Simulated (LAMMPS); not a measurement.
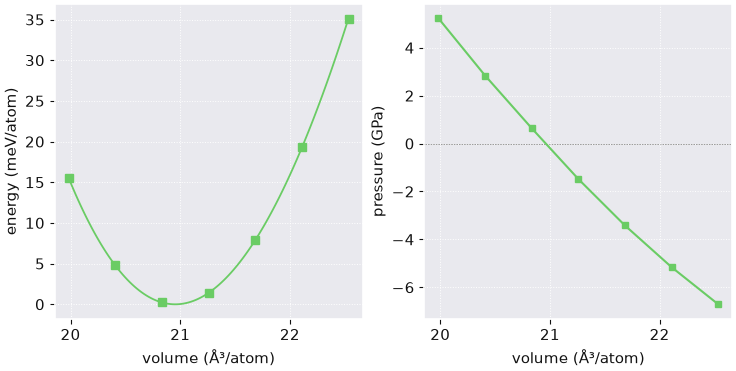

Energy and pressure against volume for Si, space group I4/mmm (No. 139).

A third-order Birch–Murnaghan fit gives V0 = 20.95 Å³/atom, B0 = 104 GPa. The energy is 15.48 meV/atom at volume 19.98 Å³/atom and 35.12 meV/atom at 22.53 Å³/atom; the lowest computed point is at volume 20.83 Å³/atom (0.24 meV/atom). The pressure falls from 5.23 GPa at volume 19.98 Å³/atom to −6.71 GPa at 22.53 Å³/atom, and changes sign near 20.96 Å³/atom.

Method: interatomic potential or force field; energies at scaled volumes of the given cell, shape and fractions fixed unless a setting frees them, counted from the fit's minimum, third-order Birch-Murnaghan fit (LAMMPS 22 Jul 2025 update 4).

```json
{"setting": "method", "value": "spline MEAM"}
{"setting": "potentials", "value": "Si_1.meam.spline"}
```

Cell as given: a = 5.081 Å, b = 5.081 Å, c = 5.081 Å, α = 98.23°, β = 98.23°, γ = 135.53°; 4 atoms.

Limits of the calculation: shape and atomic fractions are frozen while scaling, which makes layered, chain and framework solids too stiff.

Cost: the LAMMPS run behind this took 0.13 s on one thread of Intel Xeon Platinum 8259CL (Skylake/Cascade Lake). The command was `lmp -in in.lammps -log none -nocite`. The host was shared with other jobs, which can slow a run.
